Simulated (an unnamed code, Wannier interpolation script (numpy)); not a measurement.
**MnHg: cost and accuracy of the Hall conductivities**

Cheaper and tighter settings are run for MnHg. Which results move, and what do they cost?

Calculated with the unnamed code; PBE, plane waves, spinors with spin–orbit coupling; Wannier interpolation.

## (1) Set-up

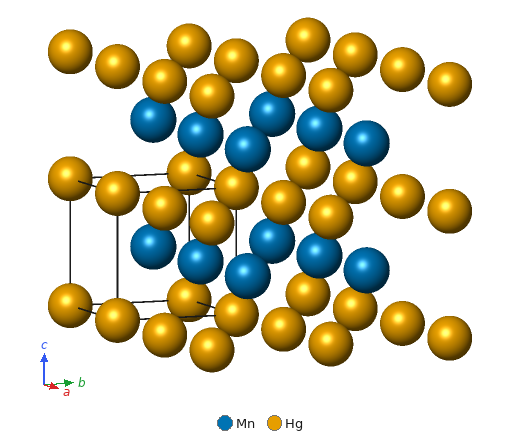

The cell as given, slightly off an axis (manganese blue, mercury orange). 3×2×2 cells are drawn. Some periodic images of atoms are drawn too.

The cell is taken from the Crystallography Open Database. 

## (2) Self-consistent run, the unnamed code

Anomalous and spin Hall currents need spin–orbit coupling here, so the states are spinors from the start. The run fixes the density and the energy scale for the windows of the Wannier step. With the coupling on, the direction of the moments lowers the symmetry and decides which components may be finite. A path through the zone is solved too, as a test for the model.

Starting order: parallel moments, majority spin along (0.00, 0.00, 1.00).

Contents of input.yaml:

```yaml
crystal:
  lattice:
    - [3.315, 0.0, 0.0]
    - [0.0, 3.315, 0.0]
    - [0.0, 0.0, 3.315]
  atoms:
    - { symbol: Mn, position: [0.5, 0.5, 0.5], spin: 3.5, spin_axis: [0.0, 0.0, 1.0] }
    - { symbol: Hg, position: [0.0, 0.0, 0.0] }
kpoints:
  mp_grid: { grid: [5, 5, 5] }
  band_path:
    path:
      - [0.0, 0.0, 0.0]
      - [0.0, 0.5, 0.0]
      - [0.5, 0.5, 0.0]
      - [0.0, 0.0, 0.0]
      - [0.5, 0.5, 0.5]
      - [0.0, 0.5, 0.0]
    npoints: 15
scf:
  occupations: { method: fermi_dirac, width: 0.05 }
  n_extra_bands: 19
  max_iter: 120
hamiltonian:
  xc: pbe
  pseudopotentials: { kind: nc_fr }
magnetization:
  noncollinear: true
  spin_orbit: true
basis:
  ecutwfc: 910.0
output:
  write_bands: true
  eigenvalues: true
checkpoint:
  write: ck
```

On the command line:

```
$ dft run input.yaml --threads 2 --pin off --max-ram 5120MiB --backend cpu --events-out ev --progress --plain --runs-dir out
```

Numbers of over 12 decimals in the logs are rounded to 6 here.

The program printed:

```text
Warning: basis.ecutwfc = 910 eV is below the records' recommended 1306.14654 eV, and the density's cutoff is lower with it unless basis.ecutrho_ratio is high enough to keep the records' density cutoff: compare with a run at a higher cutoff
scf.n_extra_bands = 19 over 35 filled bands (N_el = 35.0): the run solves 54 bands
Engine: dft, aarch64-unknown-linux-gnu
Pseudopotentials: kind: nc_fr
[...]
k-point 0: bands = [... 31 lower, 14.0370, 14.0815, 16.6920, 16.6928, 17.8775, 17.9124, 17.9485, 20.1916, ... 15 higher]
  k-point 1: bands = [... 31 lower, 13.8125, 13.9553, 16.2328, 16.5665, 17.2673, 17.4872, 17.8383, 17.8524, ... 15 higher]
  k-point 2: bands = [... 31 lower, 13.4131, 13.4369, 13.8362, 14.8106, 16.3483, 16.8145, 16.9666, 17.7347, ... 15 higher]
  k-point 17: bands = [... 31 lower, 14.0010, 14.9481, 15.1975, 16.2118, 18.0305, 18.0314, 18.1881, 18.3477, ... 15 higher]
[key lines of the parts left out:]
SCF converged after 11 iterations
Magnetization: |M| = 4.0450 μB,  M = (+0.0000, -0.0000, +4.0450) μB
Free energy (F): -7502.888930 eV
Fermi energy:    16.362728 eV
```

Run time: 43 s. Hardware: 2 threads of Arm Neoverse V1, shared host; peak memory 0.66 GiB.

Read from the output:

```yaml
fermi_energy: 16.36 eV
magnetization: 4.045 μB
```

The run ends ferromagnetic, in the typed pattern.

The cutoff lies under the one recommended for these potentials, to save time; total energies need not be converged at it.

## (3) The Wannier set

Hall sums need up to millions of k-points, far too many to solve directly. Wannier functions carry the Hamiltonian from a coarse mesh to any point. States in the frozen window are kept exactly on the mesh, and the wide outer window gives the s and p orbitals states to project on.

Trial orbitals: Mn 4s, Mn 4p, Mn 3d, Hg 6s, Hg 6p and Hg 5d (36 spinor functions). The windows are counted from the Fermi energy of the run before: outer to 35.9 eV above it, frozen to 2.0 eV.

input.yaml, the sections that differ from step 2:

```yaml
kpoints:
  mp_grid: { grid: [5, 5, 5] }
checkpoint:
  read: ck
  post_process_only: true
output:
  wannier:
    kmesh: [4, 4, 4]
    projections:
      - { species: Mn, l: s, shell: 4 }
      - { species: Mn, l: p, shell: 4 }
      - { species: Mn, l: d, shell: 3 }
      - { species: Hg, l: s, shell: 6 }
      - { species: Hg, l: p, shell: 6 }
      - { species: Hg, l: d, shell: 5 }
    seedname: w
    disentanglement:
      window: [6.48, 52.3]
      frozen_window: [6.48, 18.36]
      conv_tol: 1.0e-07
      mix: 0.5
    minimise: true
    conv_tol: 1.0e-05
    max_iter: 1500
    write_tb: true
    ahc: { kmesh: [16, 16, 16], sigma_tolerance_s_per_cm: 10.0 }
# crystal, scf, hamiltonian, magnetization, basis: as in step 2
```

The program printed:

```text
[...]
Mn: the file doesn't list 4p, so it is added from the neutral free atom
Hg: the file doesn't list 6p, so it is added from the neutral free atom
[...]
Crystal: 2 atoms, lattice volume = 36.429 Å³
Basis set: ecut = 910 eV, 2301 PW (Γ)
Bands: 54, of which v1, the nominal top of the filled ones, is band 35 counted from 1 (34 counted from 0)
Symmetry: 8 space group operations + 8 with time reversal
[...]
k-point 2: bands = [... 31 lower, 13.4131, 13.4369, 13.8362, 14.8106, 16.3483, 16.8145, 16.9666, 17.7347, ... 15 higher]
  k-point 17: bands = [... 31 lower, 14.0010, 14.9481, 15.1975, 16.2118, 18.0305, 18.0314, 18.1881, 18.3477, ... 15 higher]
Wannier search: line search 1 of at most 1500: gauge-dependent spread (as the search counts it) 16.1621883 Å², largest recent change 5.6e0 Å² and fall left 4.3e-2 Å² against conv_tol 1.0e-5 Å², 0 stops escaped
[key lines of the parts left out:]
Magnetization: |M| = 4.0450 μB,  M = (+0.0000, -0.0000, +4.0450) μB
Free energy (F): -7502.888930 eV
Fermi energy:    16.362728 eV
```

Elapsed: 3.2 min, on 2 threads; peak memory 0.96 GiB; 6.4 min of CPU time.

This step gave:

- gauge-invariant spread: 25.36 Å²
- total spread: 31.30 Å²
- line searches of the spread: 37
- subspace iterations: 73
- mean miss of frozen states between mesh points: 0.006958 eV

The run warns that some states missed the solver's threshold; the test on the path below shows whether that reached the model.

## (4) Sums over the zone

Now the model is summed over the zone. Several meshes show the convergence; the finer ones use the symmetry of the state to skip equivalent points.

A script picks the subspace from the projections, lowers the spread by a short descent, and takes spin and orbital operators from the orthonormalised projections. Pairs of states closer than 0.02 eV are damped in the spin and orbital sums (the key broadening serves the optics alone). Meshes are rounded to multiples of the Wannier mesh, and the results are averaged over the point group, which imposes its zeros and equalities. The tops of the windows are set anew from the energies on the Wannier mesh. The key l_leaves_out drops the listed p shells from the orbital operator. Vectors are given as (σ_yz, σ_zx, σ_xy). The axis is that of the majority spin, which the programs print as a positive magnetization (up less down electrons); the magnetic moment of electrons points against their spin, so papers that count along it give the other sign.

Contents of berry.in:

```
seed = w
model = projections
fermi_energy = 16.36273
temperature = 300
threads = 2
electrons = 19
moments = 0.000 -0.000 3.653  0.000 0.000 0.029
meshes = 16 16 16  36 36 36  56 56 56
reduce_mesh = true
outer_window = 6.48 52.19
frozen_window = 6.48 18.36
subspace_iterations = 15
spread_steps = 150
start = atomic
l_leaves_out = 2 5  # p shells of the metals
broadening = 0.05
plane = -0.0 -0.5 -0.5  0 1 0  0 0 1
plane_points = 61
node_window = 0.2
node_mesh = 14
tight_binding_limit = true
bands_file = bands.tsv
path = 0 0 0  0 0.5 0  0.5 0.5 0  0 0 0  0.5 0.5 0.5  0 0.5 0
check_window = 1.5
```

On the command line:

```
$ python berry.py berry.in
```

The program printed:

```text
Wannier interpolation of Berry-phase quantities

 bands 92, functions 36, k-points 64 (4 4 4), neighbours 6
 states in the outer window: 66 to 75; frozen: 22 to 25
 subspace: Omega_I = 25.3150 A^2 after 15 iterations; least singular value of the projections 1.20e-01; spread descent 150 steps; share on the trial orbitals 0.9860
 total spread 31.2344 A^2
   n      centre (A)                     spread (A^2)
   1    1.6642    0.9907    1.6584     0.9633
   2    1.6577    0.9228    1.6576     1.0224
   3    1.6586    1.6565    0.9882     0.9675
   4    1.6574    1.6574    0.9233     1.0222
   5    0.9901    1.6504    1.6564     0.9655
   6    0.9234    1.6573    1.6576     1.0226
[...]
sums are averaged over 16 operations of the point group (8 with time reversal)
 Fermi level of the model for 19 electrons at 300 K: 16.3380 eV (-25 meV from the typed one)

 bands on the path within 1.5 eV of the Fermi level: miss against the run's own, r.m.s. 22.5 meV, largest 168 meV (655 levels)
 model ready after 19 s

 anomalous Hall conductivity at the Fermi level (S/cm)
   mesh            T = 0: yz          zx          xy    |  T: yz          zx          xy       seconds   points summed
   16   16   16          0.0         0.0       -52.3  |         0.0         0.0       -40.3       5.6      4096
   36   36   36          0.0         0.0       -62.6  |         0.0         0.0        43.6       6.6      4800
   56   56   56          0.0         0.0        -9.5  |         0.0         0.0        30.5      24.6     18432
 mesh 16 16 16: spin Hall z:xy x:yz y:zx      75.0     -48.6    -118.2; orbital     986.5     992.8    1035.2; Nernst   0.000   0.000  -0.384
 mesh 36 36 36: spin Hall z:xy x:yz y:zx     124.5     -43.6    -113.7; orbital    1007.6     987.3    1051.7; Nernst   0.000   0.000  -0.255
 mesh 56 56 56: spin Hall z:xy x:yz y:zx     114.6     -32.6    -108.9; orbital    1002.0     966.7    1038.5; Nernst   0.000   0.000  -0.057
 without the off-diagonal position elements, mesh 36 36 36, at T:         0.0         0.0        54.0
 largest part removed by the averaging on the shifted mesh 16 16 16 (noise of model and mesh): ahc 7, shc 40, ohc 38

 at the Fermi level, T = 300 K: states below 18.999, density of states 1.329 /eV a cell
 anomalous Nernst conductivity yz zx xy (A/(m K)):     0.000     0.000    -0.057
 plasma energies xx yy zz (eV):    5.948    5.948    5.759
 spin moment of the model (muB):    0.000    0.000    4.000
 orbital moment about the atoms (muB):   0.0000   0.0000   0.0089
 spin Hall conductivity ((hbar/e) S/cm); rows current, columns field
   x         0.0        0.0        0.0
             0.0        0.0      -32.6
             0.0      108.9        0.0
   y         0.0        0.0       32.6
             0.0        0.0        0.0
          -108.9        0.0        0.0
   z         0.0      114.6        0.0
          -114.6        0.0        0.0
             0.0        0.0        0.0
 orbital (atom-centred) Hall conductivity ((hbar/e) S/cm); rows current, columns field
   x         0.0        0.0        0.0
             0.0        0.0      966.7
             0.0    -1038.5        0.0
   y         0.0        0.0     -966.7
             0.0        0.0        0.0
          1038.5        0.0        0.0
   z         0.0     1002.0        0.0
         -1002.0        0.0        0.0
             0.0        0.0        0.0
[...]
curvature map on 61 x 61 points: largest |Omega| x y z (A^2)        5.6       45.6       31.4

 touching points of neighbouring bands within 0.2 eV: 26 found (6 s; the search isn't exhaustive)
    k (fractional)              lower band  E-EF (eV)  Chern number
   0.0768  -0.2701   0.0000       19       0.163 line or unresolved
  -0.2712   0.0824   0.0000       19       0.163 line or unresolved
   0.2851   0.1394   0.0000       19       0.152 line or unresolved
   0.1684   0.2954   0.0000       19       0.126 line or unresolved
   0.0024  -0.2634   0.0000       19       0.161 line or unresolved
  -0.2639  -0.0195   0.0000       19       0.161 line or unresolved
   0.2944   0.1661   0.0000       19       0.129 line or unresolved
   0.1623   0.2931   0.0000       19       0.133 line or unresolved
   0.1249  -0.2809   0.0000       19       0.157 line or unresolved
  -0.2818   0.1277   0.0000       19       0.157 line or unresolved
   0.0000   0.0000  -0.2615       19       0.164       -1
  -0.2681  -0.0640   0.0000       19       0.162 line or unresolved
  -0.0841  -0.2714  -0.0001       19       0.163 line or unresolved
  -0.0965   0.2740   0.0000       19       0.162 line or unresolved
   0.2726  -0.0901   0.0000       19       0.163 line or unresolved
   0.2693  -0.0721   0.0000       19       0.163 line or unresolved
   0.1432  -0.2864   0.0000       19       0.149 line or unresolved
  -0.0930   0.2733   0.0000       19       0.162 line or unresolved
  -0.2884   0.1490  -0.0001       19       0.146 line or unresolved
   0.1021   0.2752   0.0000       19       0.162 line or unresolved
   0.2749   0.1012   0.0000       19       0.162 line or unresolved
   0.2653   0.0406   0.0000       19       0.162 line or unresolved
   0.0880   0.2722   0.0000       19       0.162 line or unresolved
   0.0000   0.0000   0.2615       19       0.164       +1
  -0.1695   0.2958   0.0000       19       0.125 line or unresolved
   0.3089  -0.1998   0.0000       19       0.064 line or unresolved

 done after 71 s
```

It took 71 s on 2 threads; peak memory 0.33 GiB; 1.9 min of CPU time.

Counting electrons on the dense mesh moves the Fermi energy by -25 meV from the typed one; the mesh and smearing of the self-consistent run and the miss of the model all enter. All sums of the script use the moved value.

The model follows the run's bands within 1.5 eV of the Fermi energy to 23 meV r.m.s. and 168 meV at worst, inside the 50 and 400 meV that were set as limits.

On the meshes from coarse to fine the Hall conductivity along the spin axis at 300 K reads -40, 44 and 30 S/cm. The last step changes it by about 43 %, so the sum is not converged.

On the meshes from coarse to fine the spin Hall component z:xy at 300 K reads 75, 124 and 115 (hbar/e) S/cm. The last step changes it by about 9 %.

T = 300 K, mesh [56, 56, 56]. Table of anomalous Hall conductivity, xy by shift of the Fermi energy, zero at the neutral filling:

```tsv
shift of the Fermi energy (eV)	anomalous Hall conductivity, xy (S/cm)
-1.4	-155
-1.2	-211
-1.0	-289
-0.8	-352
-0.6	-208
-0.4	-195
-0.2	-39.6
0.0	30.5
0.2	-18.2
0.4	-139
0.6	-453
0.8	109
1.0	-89.9
1.2	-162
1.4	-372
```

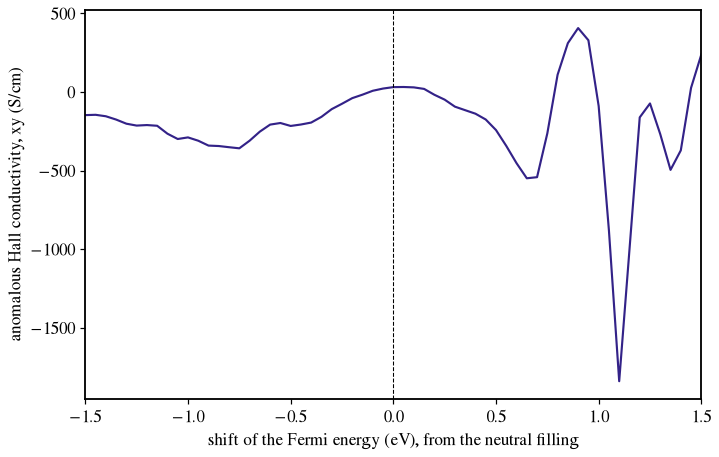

Anomalous Hall conductivity, xy, plotted against shift of the Fermi energy.

T = 300 K, mesh [56, 56, 56]. The spin Hall conductivity, z:xy by shift of the Fermi energy, zero at the neutral filling:

```tsv
shift of the Fermi energy (eV)	spin Hall conductivity, z:xy ((hbar/e) S/cm)
-1.4	212
-1.2	144
-1.0	147
-0.8	194
-0.6	177
-0.4	177
-0.2	153
0.0	115
0.2	33.9
0.4	-14.5
0.6	-245
0.8	-204
1.0	-190
1.2	-79.5
1.4	-31.1
```

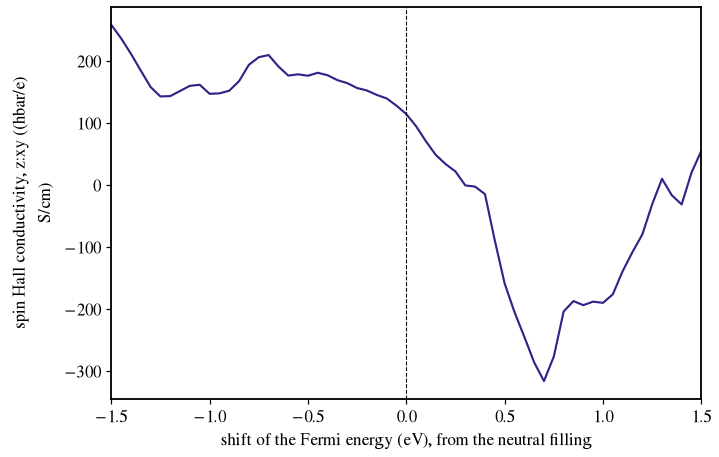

Spin Hall conductivity, z:xy, plotted against shift of the Fermi energy.

## (5) SCF on spinors, the unnamed code

The chain is run anew with the cutoff, the self-consistent mesh and the top of the frozen window raised together, so their effects aren't told apart.

Starting order: parallel moments, majority spin along (0.00, 0.00, 1.00).

input.yaml, the sections that differ from step 3:

```yaml
kpoints:
  mp_grid: { grid: [6, 6, 6] }
  band_path:
    path:
      - [0.0, 0.0, 0.0]
      - [0.0, 0.5, 0.0]
      - [0.5, 0.5, 0.0]
      - [0.0, 0.0, 0.0]
      - [0.5, 0.5, 0.5]
      - [0.0, 0.5, 0.0]
    npoints: 15
basis:
  ecutwfc: 1040.0
output:
  write_bands: true
  eigenvalues: true
checkpoint:
  write: ck
# crystal, scf, hamiltonian, magnetization: as in step 3
```

On the command line:

```
$ dft run input.yaml --threads 2 --pin off --max-ram 5120MiB --backend cpu --events-out ev --progress --plain --runs-dir out
```

The program printed:

```text
[...]
Crystal: 2 atoms, lattice volume = 36.429 Å³
Basis set: ecut = 1040 eV, 2777 PW (Γ)
Bands: 54, of which v1, the nominal top of the filled ones, is band 35 counted from 1 (34 counted from 0)
Symmetry: 8 space group operations + 8 with time reversal
[...]
k-points: 40 of 216 (time reversal used)
[...]
k-point 0: bands = [... 31 lower, 14.0153, 14.0647, 16.7002, 16.7026, 17.8000, 17.8384, 17.8714, 20.1953, ... 15 higher]
  k-point 1: bands = [... 31 lower, 13.8567, 13.9555, 16.4578, 16.6059, 17.3537, 17.5155, 17.7835, 18.4676, ... 15 higher]
  k-point 2: bands = [... 31 lower, 13.5103, 13.8409, 14.4245, 15.3953, 16.4102, 16.8799, 17.0165, 17.6816, ... 15 higher]
  k-point 39: bands = [... 31 lower, 14.4574, 14.6868, 14.9225, 16.6326, 16.7517, 18.3050, 18.3081, 19.7326, ... 15 higher]
[key lines of the parts left out:]
SCF converged after 11 iterations
Magnetization: |M| = 4.0338 μB,  M = (+0.0000, +0.0000, +4.0338) μB
Free energy (F): -7503.410941 eV
Fermi energy:    16.370802 eV
```

The job ended after 73 s (2 threads; peak memory 0.75 GiB; 2.4 min of CPU time).

Read from the output:

```yaml
fermi_energy: 16.37 eV
magnetization: 4.034 μB
```

The run ends ferromagnetic, in the typed pattern.

Against the run before, the free energy moves by -261 meV an atom.

## (6) Overlaps and projections

The Wannier step is made anew for this run.

Trial orbitals: Mn 4s, Mn 4p, Mn 3d, Hg 6s, Hg 6p and Hg 5d (36 spinor functions). The windows are counted from the Fermi energy of the run before: outer to 35.9 eV above it, frozen to 3.0 eV.

input.yaml, the sections that differ from step 5:

```yaml
kpoints:
  mp_grid: { grid: [6, 6, 6] }
checkpoint:
  read: ck
  post_process_only: true
output:
  wannier:
    kmesh: [4, 4, 4]
    projections:
      - { species: Mn, l: s, shell: 4 }
      - { species: Mn, l: p, shell: 4 }
      - { species: Mn, l: d, shell: 3 }
      - { species: Hg, l: s, shell: 6 }
      - { species: Hg, l: p, shell: 6 }
      - { species: Hg, l: d, shell: 5 }
    seedname: w
    disentanglement:
      window: [6.48, 52.31]
      frozen_window: [6.48, 19.37]
      conv_tol: 1.0e-07
      mix: 1.0
    minimise: true
    conv_tol: 1.0e-05
    max_iter: 1500
    write_tb: true
    ahc: { kmesh: [16, 16, 16], sigma_tolerance_s_per_cm: 10.0 }
# crystal, scf, hamiltonian, magnetization, basis: as in step 5
```

The program printed:

```text
[...]
Mn: the file doesn't list 4p, so it is added from the neutral free atom
Hg: the file doesn't list 6p, so it is added from the neutral free atom
[...]
Crystal: 2 atoms, lattice volume = 36.429 Å³
Basis set: ecut = 1040 eV, 2777 PW (Γ)
Bands: 54, of which v1, the nominal top of the filled ones, is band 35 counted from 1 (34 counted from 0)
Symmetry: 8 space group operations + 8 with time reversal
[...]
k-point 0: bands = [... 31 lower, 14.0153, 14.0647, 16.7002, 16.7026, 17.8000, 17.8384, 17.8714, 20.1953, ... 15 higher]
  k-point 1: bands = [... 31 lower, 13.8567, 13.9555, 16.4578, 16.6059, 17.3537, 17.5155, 17.7835, 18.4676, ... 15 higher]
  k-point 2: bands = [... 31 lower, 13.5103, 13.8409, 14.4245, 15.3953, 16.4102, 16.8799, 17.0165, 17.6816, ... 15 higher]
  k-point 39: bands = [... 31 lower, 14.4574, 14.6868, 14.9225, 16.6326, 16.7517, 18.3050, 18.3081, 19.7326, ... 15 higher]
[...]
[key lines of the parts left out:]
Magnetization: |M| = 4.0338 μB,  M = (-0.0000, -0.0000, +4.0338) μB
Free energy (F): -7503.410941 eV
Fermi energy:    16.370802 eV
```

Run time: 4 min. Hardware: 2 threads; peak memory 1.1 GiB.

This step gave:

```
gauge-invariant spread                         : 25.72 Å²
total spread                                   : 31.85 Å²
line searches of the spread                    : 38
subspace iterations                            : 38
mean miss of frozen states between mesh points : 0.01239 eV
```

The run warns that some states missed the solver's threshold; the test on the path below shows whether that reached the model.

(Part 1 of 2 ends here.)

[Logs and program files are shortened in this print: banners, set-up blocks, solver, clock and traceback lines can be left out without a mark of their own.]

[Logs are printed without paths, hosts, clocks, repeated set-up lines and the standing remarks that a program may print on its own settings, such as how far it seeks lower states.]

[Hosts, paths, dates, database ids (printed as entryN), source tags and the programs' standing remarks are cut or masked in the printed files.]

[Where a cell is said to come from a database of computed structures, the database is the Materials Project.]

[Lattice constants of own cells that a recipe calls measured were typed without a cited source.]
